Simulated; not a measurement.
# SnS₂: zone-centre modes as displacements

SnS₂ in the hexagonal space group P6₃mc; a = 3.630 Å and c = 11.432 Å. Drawn is one of the zone-centre modes. The arrows give direction and relative size of each atom's displacement. Modes computed with LDA by linear response, at the computed lattice constants.

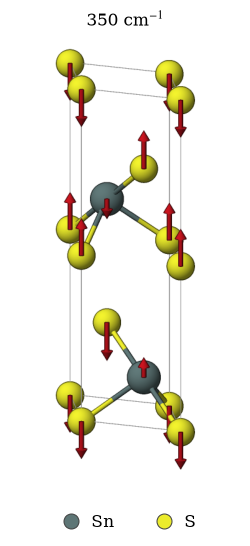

The mode at 350 cm⁻¹: S has 66 % of the kinetic energy.

SnS₂ normally takes another structure (P3̄m1).

Run time: 43 s on 4 threads of Arm Neoverse V1, shared host (DFPT phonons, LDA, SnS2, 6 atoms, k-mesh 9×9×2, cutoff 420 eV).
